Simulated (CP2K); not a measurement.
**PBE0/TZV2P-MOLOPT-PBE0-GTH (core potential) run of C4H6 (methylenecyclopropane)**

What is the energy change on altering one bond length of C4H6 (methylenecyclopropane) at PBE0/TZV2P-MOLOPT-PBE0-GTH (core potential)? 

The calculation is run with CP2K 2026.2.

**What was measured.**

NIST CCCBDB quotes, for the gas: dipole moment 0.4 D.

The runs below are set against these values where they give the same quantity.

## Step 1: The structure to begin with

The species is C4H6 (10 atoms), meant as a singlet with charge 0. SMILES: `C=C1CC1`. Geometry: relaxed at PBE0-D4/def2-TZVP.

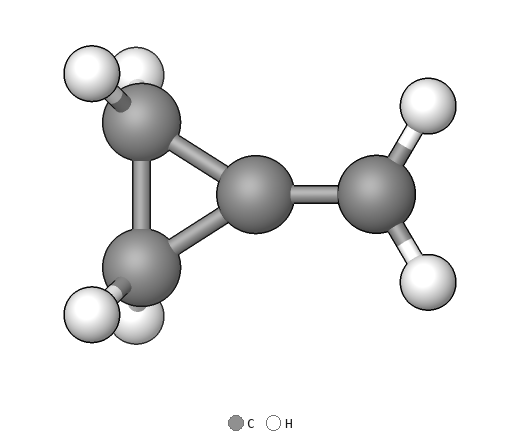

The structure, seen from a chosen angle (carbon grey, hydrogen white).

## Step 2: A single-point energy at PBE0/TZV2P-MOLOPT-PBE0-GTH (core potential)

The input, job.inp:

```
&GLOBAL
  PROJECT job
  RUN_TYPE ENERGY
  PRINT_LEVEL MEDIUM
&END GLOBAL

&FORCE_EVAL
  METHOD Quickstep
  &DFT
    BASIS_SET_FILE_NAME BASIS_MOLOPT_UZH
    BASIS_SET_FILE_NAME BASIS_ADMM_UZH
    POTENTIAL_FILE_NAME POTENTIAL_UZH
    &QS
      METHOD GPW
      EPS_DEFAULT 1.0E-10
    &END QS
    &MGRID
      CUTOFF 400
      REL_CUTOFF 50
      NGRIDS 4
    &END MGRID
    &POISSON
      PERIODIC NONE
      POISSON_SOLVER MULTIPOLE
    &END POISSON
    &SCF
      SCF_GUESS ATOMIC
      EPS_SCF 1.0E-06
      MAX_SCF 80
      ADDED_MOS 5
      &DIAGONALIZATION
        ALGORITHM STANDARD
      &END DIAGONALIZATION
      &MIXING
        METHOD DIRECT_P_MIXING
        ALPHA 0.4
      &END MIXING
    &END SCF
    &XC
      &XC_FUNCTIONAL
        &PBE
          SCALE_X 0.75
          SCALE_C 1.0
        &END PBE
      &END XC_FUNCTIONAL
      &HF
        FRACTION 0.25
        &SCREENING
          EPS_SCHWARZ 1.0E-09
        &END SCREENING
        &MEMORY
          MAX_MEMORY 1050
        &END MEMORY
      &END HF
    &END XC
    &AUXILIARY_DENSITY_MATRIX_METHOD
      ADMM_TYPE ADMMS
      EXCH_CORRECTION_FUNC PBEX
    &END AUXILIARY_DENSITY_MATRIX_METHOD
    &PRINT
      &MOMENTS
        PERIODIC F
        REFERENCE COM
        MAX_MOMENT 1
      &END MOMENTS
      &MO ON
        ENERGIES T
        OCCUPATION_NUMBERS T
        NDIGITS 6
        &EACH
          QS_SCF 0
        &END EACH
        ADD_LAST NUMERIC
      &END MO
      &HIRSHFELD OFF
      &END HIRSHFELD
    &END PRINT
  &END DFT
  &SUBSYS
    &CELL
      ABC 10.4 10.7 10.5
      PERIODIC NONE
    &END CELL
    &COORD
      UNIT bohr
      C     -2.3556381     1.4159907    -1.5633515
      C     -0.5049348     0.3040569    -0.3350862
      C      1.0577364    -1.9360811     0.0273632
      C      1.4287274     0.4416290     1.6227645
      H     -3.3722541     0.4481297    -3.0573501
      H     -2.9233874     3.3353666    -1.1207021
      H      0.2308111    -3.5768358     0.9384758
      H      2.4878622    -2.3767652    -1.3750025
      H      3.1040452     1.5722143     1.2746770
      H      0.8470508     0.3722760     3.5881931
    &END COORD
    &TOPOLOGY
      &CENTER_COORDINATES
      &END CENTER_COORDINATES
    &END TOPOLOGY
    &KIND C
      BASIS_SET ORB TZV2P-MOLOPT-PBE0-GTH-q4
      BASIS_SET AUX_FIT admm-tzp-q4
      POTENTIAL GTH-PBE0-q4
    &END KIND
    &KIND H
      BASIS_SET ORB TZV2P-MOLOPT-PBE0-GTH-q1
      BASIS_SET AUX_FIT admm-tzp-q1
      POTENTIAL GTH-PBE0-q1
    &END KIND
  &END SUBSYS
&END FORCE_EVAL
```

On the command line:

```console
OMP_NUM_THREADS=1 cp2k.psmp job.inp > job.out
```

Log:

```text
CP2K| version string:                                       CP2K version 2026.2
 CP2K| Input file name                                                   job.inp

 GLOBAL| Basis set file name                                    BASIS_MOLOPT_UZH
 GLOBAL| Potential file name                                       POTENTIAL_UZH
 GLOBAL| Coordinate file name                                      __STD_INPUT__
 GLOBAL| Method name                                                        CP2K
 GLOBAL| Project name                                                        job
 GLOBAL| Run type                                                         ENERGY
 GLOBAL| FFT library                                                       FFTW3
 GLOBAL| Diagonalization library                                       ScaLAPACK
 GLOBAL| Global print level                                               MEDIUM
 GLOBAL| Total number of message passing processes                             1
 GLOBAL| Number of threads for this process                                    1
 GLOBAL| CPU model name                                                  UNKNOWN

 CELL| Volume [angstrom^3]:                                          1168.440000
 CELL| Vector a [angstrom]:      10.400     0.000     0.000   |a| =    10.400000
 CELL| Vector b [angstrom]:       0.000    10.700     0.000   |b| =    10.700000
 CELL| Vector c [angstrom]:       0.000     0.000    10.500   |c| =    10.500000
 CELL| Angle (b,c), alpha [degree]:                                    90.000000
 CELL| Angle (a,c), beta  [degree]:                                    90.000000
 CELL| Angle (a,b), gamma [degree]:                                    90.000000
 CELL| Numerically orthorhombic:                                             YES
 CELL| Periodicity                                                          NONE

 GENERATE|  Preliminary Number of Bonds generated:                             0
 GENERATE|  Achieved consistency in connectivity generation.

 PW_GRID| Information for grid number                                          1
 PW_GRID| Cutoff [a.u.]                                                     27.8
 PW_GRID| spherical cutoff:                                                   NO
 PW_GRID|   Bounds   1              0      49                Points:          50
 PW_GRID|   Bounds   2              0      49                Points:          50
 PW_GRID|   Bounds   3              0      49                Points:          50
 PW_GRID| Volume element (a.u.^3)  0.6308E-01     Volume (a.u.^3)      7885.0241
 PW_GRID| Grid span                                                    HALFSPACE

 DFT| Spin restricted Kohn-Sham (RKS) calculation                            RKS
 DFT| Multiplicity                                                             1
 DFT| Number of spin states                                                    1
 DFT| Charge                                                                   0
 DFT| Self-interaction correction (SIC)                                       NO
 DFT| Cutoffs: density                                              1.000000E-10
 DFT|          gradient                                             1.000000E-10
 DFT|          tau                                                  1.000000E-10
 DFT|          cutoff_smoothing_range                               0.000000E+00
 DFT| XC density smoothing                                                  NONE
 DFT| XC derivatives                                                          PW

 FUNCTIONAL| PBE:

 QS| Method:                                                                 GPW
 QS| Density plane wave grid type                        NON-SPHERICAL FULLSPACE
 QS| Number of grid levels:                                                    4
 QS| Density cutoff [a.u.]:                                                200.0
 QS| Multi grid cutoff [a.u.]: 1) grid level                               200.0
 QS|                           2) grid level                                66.7
 QS|                           3) grid level                                22.2
 QS|                           4) grid level                                 7.4
 QS| Grid level progression factor:                                          3.0
 QS| Relative density cutoff [a.u.]:                                        25.0
 QS| Interaction thresholds: eps_pgf_orb:                                1.0E-05
 QS|                         eps_filter_matrix:                          0.0E+00
 QS|                         eps_core_charge:                            1.0E-12
 QS|                         eps_rho_gspace:                             1.0E-10
 QS|                         eps_rho_rspace:                             1.0E-10
 QS|                         eps_gvg_rspace:                             1.0E-05
 QS|                         eps_ppl:                                    1.0E-02
 QS|                         eps_ppnl:                                   1.0E-07

 ADMM| Specific ADMM type specified                                        ADMMS
 ADMM| Density matrix purification method                                   NONE
 ADMM| Orbital projection with charge constrain
 ADMM| Use Merlot (2014) scaling model
 ADMM| eps_filter                                                0.000000000
 ADMM| Exchange functional in correction term                               PBEX

 ATOMIC KIND INFORMATION

  1. Atomic kind: C                                     Number of atoms:       4

     Orbital Basis Set                                  TZV2P-MOLOPT-PBE0-GTH-q4

[... 174 lines left out ...]
                  Iteration          Convergence                     Energy [au]
[... 7 lines left out ...]
 Energy components [Hartree]           Total Energy ::           -5.286898937343
                                        Band Energy ::           -1.313420587359
                                     Kinetic Energy ::            3.387679417455
                                   Potential Energy ::           -8.674578354798
[... 1 line left out ...]
                                        Core Energy ::           -8.303638385404
                                          XC Energy ::           -1.379688341517
                                     Coulomb Energy ::            4.396427789578
                       Total Pseudopotential Energy ::          -11.725708161078
                       Local Pseudopotential Energy ::          -12.404103175788
                    Nonlocal Pseudopotential Energy ::            0.678395014711
[... 20 lines left out ...]
                  Iteration          Convergence                     Energy [au]
[... 6 lines left out ...]
 Energy components [Hartree]           Total Energy ::           -0.423911938253
                                        Band Energy ::           -0.195632195756
                                     Kinetic Energy ::            0.469220914053
                                   Potential Energy ::           -0.893132852305
[... 1 line left out ...]
                                        Core Energy ::           -0.480109948764
                                          XC Energy ::           -0.247093523259
                                     Coulomb Energy ::            0.303291533770
                       Total Pseudopotential Energy ::           -0.967298099767
                       Local Pseudopotential Energy ::           -0.967298099767
                    Nonlocal Pseudopotential Energy ::            0.000000000000
[... 20 lines left out ...]
  Step     Update method      Time    Convergence         Total energy    Change
[... 1 line left out ...]
  Decoupling Energy:                                               0.0030997580
[... 2 lines left out ...]
  Decoupling Energy:                                               0.0002680524
[... 1 line left out ...]
  Decoupling Energy:                                               0.0000493128
[... 1 line left out ...]
  Decoupling Energy:                                               0.0000162510
[... 1 line left out ...]
  Decoupling Energy:                                               0.0000096904
[... 1 line left out ...]
  Decoupling Energy:                                               0.0000084885
[... 1 line left out ...]
  Decoupling Energy:                                               0.0000091259
[... 1 line left out ...]
  Decoupling Energy:                                               0.0000099984
[... 1 line left out ...]
  Decoupling Energy:                                               0.0000111814
[... 1 line left out ...]
  Decoupling Energy:                                               0.0000115347
[... 1 line left out ...]
  Decoupling Energy:                                               0.0000112796
[... 1 line left out ...]
  Decoupling Energy:                                               0.0000113053
[... 1 line left out ...]
  Decoupling Energy:                                               0.0000113238
[... 1 line left out ...]
  Decoupling Energy:                                               0.0000113185
[... 1 line left out ...]
  Decoupling Energy:                                               0.0000113189
[... 2 lines left out ...]
  *** SCF run converged in    15 steps ***

  Electronic density on regular grids:        -22.0000000000        0.0000000000
  Core density on regular grids:               21.9999999983       -0.0000000017
  Total charge density on r-space grids:       -0.0000000017
  Total charge density g-space grids:          -0.0000000017

  Overlap energy of the core charge distribution:               0.00000410640044
  Self energy of the core charge distribution:                -61.51835316534802
  Core Hamiltonian energy:                                     19.65513113859733
  Hartree energy:                                              24.71839998365168
  Exchange-correlation energy:                                 -7.03100149153124
  Hartree-Fock Exchange energy:                                -2.08704738794222

  Total energy:                                               -26.26286681617202

 MO| EIGENVALUES AND OCCUPATION NUMBERS
 MO|
 MO|  Index      Eigenvalue [a.u.]        Eigenvalue [eV]             Occupation
 MO|      1              -0.896987             -24.408260               2.000000
 MO|      2              -0.742186             -20.195904               2.000000
 MO|      3              -0.629420             -17.127393               2.000000
[... 12 lines of this table left out ...]
 MO|     16               0.149068               4.056344               0.000000
 MO| Sum:                                                              22.000000
 MO| E(Fermi):           -0.272200 a.u.         -7.406937 eV
 MO| Band gap:            0.281201 a.u.          7.651879 eV

 !-----------------------------------------------------------------------------!
                     Mulliken Population Analysis

 #  Atom  Element  Kind  Atomic population                           Net charge
       1     C        1          4.169061                             -0.169061
       2     C        1          3.984919                              0.015081
       3     C        1          4.116088                             -0.116088
[... 6 lines of this table left out ...]
      10     H        2          0.937291                              0.062709
 # Total charge                             22.000000                 -0.000000

 !-----------------------------------------------------------------------------!

 ELECTRIC/MAGNETIC MOMENTS
  Reference Point [Bohr]              9.88458161     10.27665837      9.60513058
  Charges
    Electronic=    -22.00000000    Core=    22.00000000    Total=    -0.00000000
  Dipoles are based on the traditional operator.
  Dipole moment [Debye]
    X=  0.3509811E+00 Y= -0.2111204E+00 Z=  0.2345784E+00  Total=      0.4720027

 ENERGY| Total FORCE_EVAL ( QS ) energy [hartree]            -26.262866816172025

 MEMORY| Estimated peak process memory [MiB]                                1069

 -------------------------------------------------------------------------------
 ----                             MULTIGRID INFO                            ----
 -------------------------------------------------------------------------------
 count for grid        1:          11657          cutoff [a.u.]          200.00
 count for grid        2:           8637          cutoff [a.u.]           66.67
 count for grid        3:           5572          cutoff [a.u.]           22.22
 count for grid        4:            975          cutoff [a.u.]            7.41
 total gridlevel count  :          26841

 -------------------------------------------------------------------------------
 -                                                                             -
 -                                T I M I N G                                  -
 -                                                                             -
 -------------------------------------------------------------------------------
 SUBROUTINE                       CALLS  ASD         SELF TIME        TOTAL TIME
                                MAXIMUM       AVERAGE  MAXIMUM  AVERAGE  MAXIMUM
 CP2K                                 1  1.0    0.115    0.115   48.915   48.915
 qs_energies                          1  2.0    0.000    0.000   48.229   48.229
 scf_env_do_scf                       1  3.0    0.000    0.000   47.746   47.746
 scf_env_do_scf_inner_loop           15  4.0    0.001    0.001   47.745   47.745
 qs_ks_update_qs_env                 15  5.0    0.000    0.000   44.118   44.118
 rebuild_ks_matrix                   15  6.0    0.000    0.000   44.117   44.117
 qs_ks_build_kohn_sham_matrix        15  7.0    0.002    0.002   44.117   44.117
 qs_vxc_create                       30  8.0    0.001    0.001   28.353   28.353
 xc_vxc_pw_create                    30  9.0    0.300    0.300   28.352   28.352
 fft_wrap_pw1pw2                    501 10.8    0.008    0.008   23.683   23.683
 fft_wrap_pw1pw2_200                318 12.2    2.369    2.369   22.874   22.874
 xc_rho_set_and_dset_create          30 10.0    0.223    0.223   17.392   17.392
 xc_pw_derive                       180 11.0    0.002    0.002   14.058   14.058
 fft3d_s                            502 12.8   11.786   11.786   11.792   11.792
 xc_functional_eval                  30 11.0    0.000    0.000   11.615   11.615
 -------------------------------------------------------------------------------

 -------------------------------------------------------------------------------
```

It took 49 s on 1 thread of Arm Neoverse V1, shared host; peak memory 1.1 GiB.

(Continued in part 2 of 2.)
